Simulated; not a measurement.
# The phosphorus atom (quartet): wave-function methods side by side, def2-SVPD, part 2 of 2

Gaussian basis; def2-SVPD, core rule «outside noble gas», up to 5 orbitals frozen.

### Step 12. CASSCF and MRCISD+Q, 5 electrons in 4 orbitals

Input file in.yaml:

```yaml
crystal:
  periodic: [false, false, false]
  atoms:
    - {symbol: P, position_ang: [0.000000, 0.000000, 0.000000]}
basis:
  gaussian: {orbitals: def2-SVPD}
magnetization: {spin_polarized: false, initial_magnetization: 3}
correlation: {method: fic_mrcisd_q, electrons: outside_noble_gas, active_space: {window: {electrons: 5, orbitals: 4}, shells: [{species: P, l: s, shell: 3}, {species: P, l: p, shell: 3}]}}
```

Launch:

```console
dft run in.yaml --threads 1 --pin off --events-out ev --progress --plain --max-ram 2393MiB
```

Log:

```text
Functional definition: HF
  name "HF"
  cite "Fock, Z. Phys. 61, 126 (1930) doi:10.1007/BF01340294"
  parent pbe
  exchange = exact_x
  correlation = 0
190 factors; integrals over basis functions are off by at most 2.4e-8 eV
mean field evaluation 1: about -9267.9612 eV, gradient 4.2e0 eV
mean field evaluation 2: about -9267.9612 eV, gradient 4.2e0 eV
mean field evaluation 4: about -9268.1364 eV, gradient 2.4e-1 eV
mean field evaluation 8: about -9268.1382 eV, gradient 2.2e-6 eV
mean field -9268.13815175 eV, -340.5977949071 hartree, gradient 6.9e-7 eV, S^2 3.750000; 0 other end points of the search recorded, 0 dependent functions left out
reference -9268.13815175 eV, -340.5977949071 hartree; 9, 6 occupied and 15, 18 virtual orbitals, 190 factors
state -9268.13815175 eV, -340.5977949071 hartree
contracted CI cycle   1: correlation 0.00000000 eV, 0.0000000000 hartree, residual 9.95e0 eV
contracted CI cycle   2: correlation -2.27179472 eV, -0.0834869162 hartree, residual 1.32e0 eV
contracted CI cycle   3: correlation -2.30978525 eV, -0.0848830422 hartree, residual 1.34e-1 eV
contracted CI cycle   4: correlation -2.31027058 eV, -0.0849008778 hartree, residual 3.27e-2 eV
contracted CI cycle   5: correlation -2.31029720 eV, -0.0849018562 hartree, residual 6.02e-3 eV
contracted CI cycle   6: correlation -2.31029802 eV, -0.0849018864 hartree, residual 8.54e-4 eV
contracted CI cycle   7: correlation -2.31029804 eV, -0.0849018870 hartree, residual 9.96e-5 eV
state -9268.13815175 eV, -340.5977949071 hartree; corrected -9270.58961003 eV, -340.6878843374 hartree
Total energy: -9270.58961003 eV, -340.6878843374 hartree
Checks for a lower state left out: starts, orbital_swaps
```

It took 0.24 s on 1 thread of Arm Neoverse V2, shared host.

From the report: 1 determinant; active occupations 2.00, 1.00, 1.00, 1.00.

### Step 13. CASSCF and MRCISD+Q(relaxed), 5 electrons in 4 orbitals

Input file in.yaml:

```yaml
crystal:
  periodic: [false, false, false]
  atoms:
    - {symbol: P, position_ang: [0.000000, 0.000000, 0.000000]}
basis:
  gaussian: {orbitals: def2-SVPD}
magnetization: {spin_polarized: false, initial_magnetization: 3}
correlation: {method: fic_mrcisd_q_relaxed, electrons: outside_noble_gas, active_space: {window: {electrons: 5, orbitals: 4}, shells: [{species: P, l: s, shell: 3}, {species: P, l: p, shell: 3}]}}
```

Same command.

Log:

```text
Functional definition: HF
  name "HF"
  cite "Fock, Z. Phys. 61, 126 (1930) doi:10.1007/BF01340294"
  parent pbe
  exchange = exact_x
  correlation = 0
190 factors; integrals over basis functions are off by at most 2.4e-8 eV
mean field evaluation 1: about -9267.9612 eV, gradient 4.2e0 eV
mean field evaluation 2: about -9267.9612 eV, gradient 4.2e0 eV
mean field evaluation 4: about -9268.1364 eV, gradient 2.4e-1 eV
mean field evaluation 8: about -9268.1382 eV, gradient 2.2e-6 eV
mean field -9268.13815175 eV, -340.5977949071 hartree, gradient 6.9e-7 eV, S^2 3.750000; 0 other end points of the search recorded, 0 dependent functions left out
reference -9268.13815175 eV, -340.5977949071 hartree; 9, 6 occupied and 15, 18 virtual orbitals, 190 factors
state -9268.13815175 eV, -340.5977949071 hartree
contracted CI cycle   1: correlation 0.00000000 eV, 0.0000000000 hartree, residual 9.95e0 eV
contracted CI cycle   2: correlation -2.27179472 eV, -0.0834869162 hartree, residual 1.32e0 eV
contracted CI cycle   3: correlation -2.30978525 eV, -0.0848830422 hartree, residual 1.34e-1 eV
contracted CI cycle   4: correlation -2.31027058 eV, -0.0849008778 hartree, residual 3.27e-2 eV
contracted CI cycle   5: correlation -2.31029720 eV, -0.0849018562 hartree, residual 6.02e-3 eV
contracted CI cycle   6: correlation -2.31029802 eV, -0.0849018864 hartree, residual 8.54e-4 eV
contracted CI cycle   7: correlation -2.31029804 eV, -0.0849018870 hartree, residual 9.96e-5 eV
state -9268.13815175 eV, -340.5977949071 hartree; corrected -9270.58961003 eV, -340.6878843374 hartree
Total energy: -9270.58961003 eV, -340.6878843374 hartree
Checks for a lower state left out: starts, orbital_swaps
```

Wall time 0.27 s (1 thread of Arm Neoverse V2, shared host).

From the report: 1 determinant; active occupations 2.00, 1.00, 1.00, 1.00.

### Step 14. CASSCF and NEVPT4(SD), 5 electrons in 4 orbitals

Input file in.yaml:

```yaml
crystal:
  periodic: [false, false, false]
  atoms:
    - {symbol: P, position_ang: [0.000000, 0.000000, 0.000000]}
basis:
  gaussian: {orbitals: def2-SVPD}
magnetization: {spin_polarized: false, initial_magnetization: 3}
correlation: {method: fic_nevpt4_sd, electrons: outside_noble_gas, active_space: {window: {electrons: 5, orbitals: 4}, shells: [{species: P, l: s, shell: 3}, {species: P, l: p, shell: 3}]}}
```

The command is unchanged.

Log:

```text
Functional definition: HF
  name "HF"
  cite "Fock, Z. Phys. 61, 126 (1930) doi:10.1007/BF01340294"
  parent pbe
  exchange = exact_x
  correlation = 0
190 factors; integrals over basis functions are off by at most 2.4e-8 eV
mean field evaluation 1: about -9267.9612 eV, gradient 4.2e0 eV
mean field evaluation 2: about -9267.9612 eV, gradient 4.2e0 eV
mean field evaluation 4: about -9268.1364 eV, gradient 2.4e-1 eV
mean field evaluation 8: about -9268.1382 eV, gradient 2.2e-6 eV
mean field -9268.13815175 eV, -340.5977949071 hartree, gradient 6.9e-7 eV, S^2 3.750000; 0 other end points of the search recorded, 0 dependent functions left out
reference -9268.13815175 eV, -340.5977949071 hartree; 9, 6 occupied and 15, 18 virtual orbitals, 190 factors
state -9268.13815175 eV, -340.5977949071 hartree
state -9268.13815175 eV, -340.5977949071 hartree; corrected -9270.54803334 eV, -340.6863564222 hartree
Total energy: -9270.54803334 eV, -340.6863564222 hartree
Checks for a lower state left out: starts, orbital_swaps
```

Wall time 0.24 s (1 thread of Arm Neoverse V2, shared host).

From the report: 1 determinant; active occupations 2.00, 1.00, 1.00, 1.00.

### Step 15. CASSCF and NEVPT2, 5 electrons in 4 orbitals

Input file in.yaml:

```yaml
crystal:
  periodic: [false, false, false]
  atoms:
    - {symbol: P, position_ang: [0.000000, 0.000000, 0.000000]}
basis:
  gaussian: {orbitals: def2-SVPD}
magnetization: {spin_polarized: false, initial_magnetization: 3}
correlation: {method: sc_nevpt2, electrons: outside_noble_gas, active_space: {window: {electrons: 5, orbitals: 4}, shells: [{species: P, l: s, shell: 3}, {species: P, l: p, shell: 3}]}}
```

The command is unchanged.

Log:

```text
Functional definition: HF
  name "HF"
  cite "Fock, Z. Phys. 61, 126 (1930) doi:10.1007/BF01340294"
  parent pbe
  exchange = exact_x
  correlation = 0
190 factors; integrals over basis functions are off by at most 2.4e-8 eV
mean field evaluation 1: about -9267.9612 eV, gradient 4.2e0 eV
mean field evaluation 2: about -9267.9612 eV, gradient 4.2e0 eV
mean field evaluation 4: about -9268.1364 eV, gradient 2.4e-1 eV
mean field evaluation 8: about -9268.1382 eV, gradient 2.2e-6 eV
mean field -9268.13815175 eV, -340.5977949071 hartree, gradient 6.9e-7 eV, S^2 3.750000; 0 other end points of the search recorded, 0 dependent functions left out
reference -9268.13815175 eV, -340.5977949071 hartree; 9, 6 occupied and 15, 18 virtual orbitals, 190 factors
state -9268.13815175 eV, -340.5977949071 hartree
state -9268.13815175 eV, -340.5977949071 hartree; corrected -9270.00429529 eV, -340.6663744174 hartree
Total energy: -9270.00429529 eV, -340.6663744174 hartree
Checks for a lower state left out: starts, orbital_swaps
```

It took 0.09 s on 1 thread of Arm Neoverse V2, shared host.

From the report: 1 determinant; active occupations 2.00, 1.00, 1.00, 1.00.

### Step 16. Natural occupations

Natural occupations of the CASSCF valence state about the gap (report; correlated orbitals 1 to 4): 2.000, 1.000, 1.000, 1.000. The count of effectively unpaired electrons, Σ n²(2 − n)², is 3.00; a single determinant of this spin has 3.

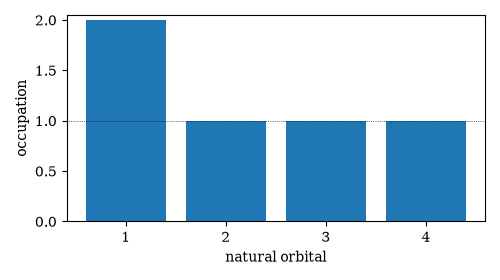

Natural occupations of the CASSCF valence state.

### Step 17. Misses and costs

The yardstick is UCCSDTQ, where the cluster series has nearly closed. Rows without a time come out of other runs: HF, MP2 and CCSD of CCSD(T), CCSDT of CCSDT(Q), CASSCF and MRCISD of the multireference runs.

Differences are taken before rounding.

```tsv
method	energy from the lowest RHF (meV)	from UCCSDTQ (meV)	time
RHF	0.0	+2396.4	
UHF	-6.6	+2389.8	
RMP2	-1839.0	+557.5	
UMP2	-1841.4	+555.1	
CISD	-2319.6	+76.9	0.36 s
RCCSD	-2338.8	+57.6	
UCCSD	-2339.1	+57.3	
RCCSD(T)	-2381.6	+14.8	0.18 s
UCCSD(T)	-2382.0	+14.5	0.18 s
BCCD(T)	-2381.7	+14.7	0.24 s
RCCSDT	-2392.8	+3.7	
UCCSDT	-2393.0	+3.5	
CISDTQ	-2395.8	+0.6	1.2 s
RCCSDT(Q)	-2395.4	+1.1	0.93 s
UCCSDT(Q)	-2395.6	+0.9	0.9 s
RCCSDTQ	-2396.2	+0.2	3.6 s
UCCSDTQ	-2396.4	0	3.6 s
CASSCF valence	0.0	+2396.4	
NEVPT2 valence	-1866.1	+530.3	0.09 s
NEVPT4(SD) valence	-2409.9	-13.4	0.24 s
MRCISD valence	-2310.3	+86.1	
MRCISD+Q valence	-2451.5	-55.0	0.24 s
MRCISD+Q(relaxed) valence	-2451.5	-55.0	0.27 s
```

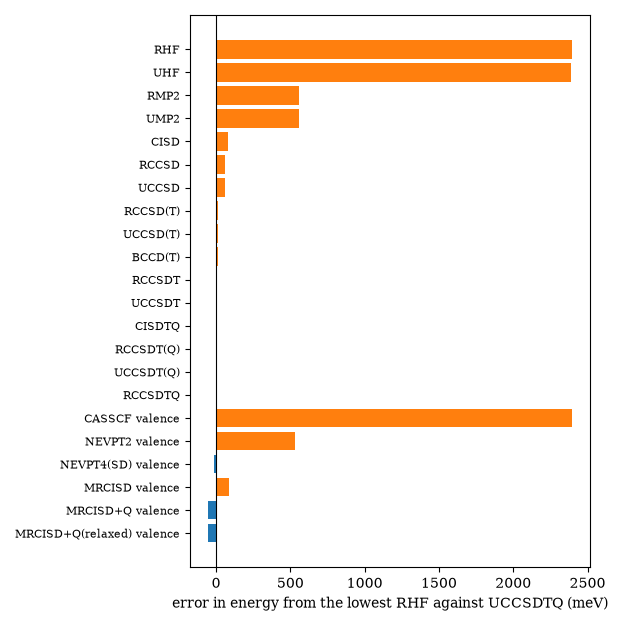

Error of each method against UCCSDTQ.

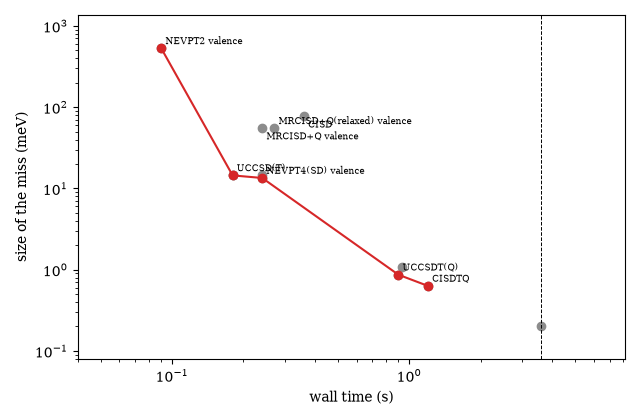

Accuracy for the time spent; red marks the levels that beat every quicker one drawn (of those quicker than the yardstick), and the dashed line is the time of UCCSDTQ. Only those levels and the largest misses are named. Times are from a shared host. Runs this short are mostly start-up, so their order is noise.

### Step 18. Results

The summary covers parts 1 to 2.

| quantity | value |
| --- | --- |
| UCCSDTQ below the RHF energy | -2.3964 eV |
| RMP2 from UCCSDTQ | +557.5 meV |
| UMP2 from UCCSDTQ | +555.1 meV |
| RCCSD from UCCSDTQ | +57.6 meV |
| RCCSD(T) from UCCSDTQ | +14.8 meV |
| UCCSD(T) from UCCSDTQ | +14.5 meV |
| RCCSDT(Q) from UCCSDTQ | +1.1 meV |
| UCCSDT(Q) from UCCSDTQ | +0.9 meV |
| NEVPT2 valence from UCCSDTQ | +530.3 meV |
| NEVPT4(SD) valence from UCCSDTQ | -13.4 meV |
| MRCISD+Q valence from UCCSDTQ | -55.0 meV |
| levels within 1 kcal/mol (43 meV) | RCCSD(T), UCCSD(T), BCCD(T), RCCSDT, UCCSDT, CISDTQ, RCCSDT(Q), UCCSDT(Q), RCCSDTQ, NEVPT4(SD) valence |
| T1 diagnostic | 0.006 |
| effectively unpaired electrons | 3.00 |

**Reading.** RCCSD(T) lands +14.8 meV from the yardstick (0.6 % of the correlation energy). One determinant dominates. Of the multireference levels listed NEVPT4(SD) valence comes nearest in total energy (-13.4 meV), which doesn't show that its space is the better one. These misses are within one basis, not against nature; the frozen cores of restricted and unrestricted runs differ, which can shift their rows.
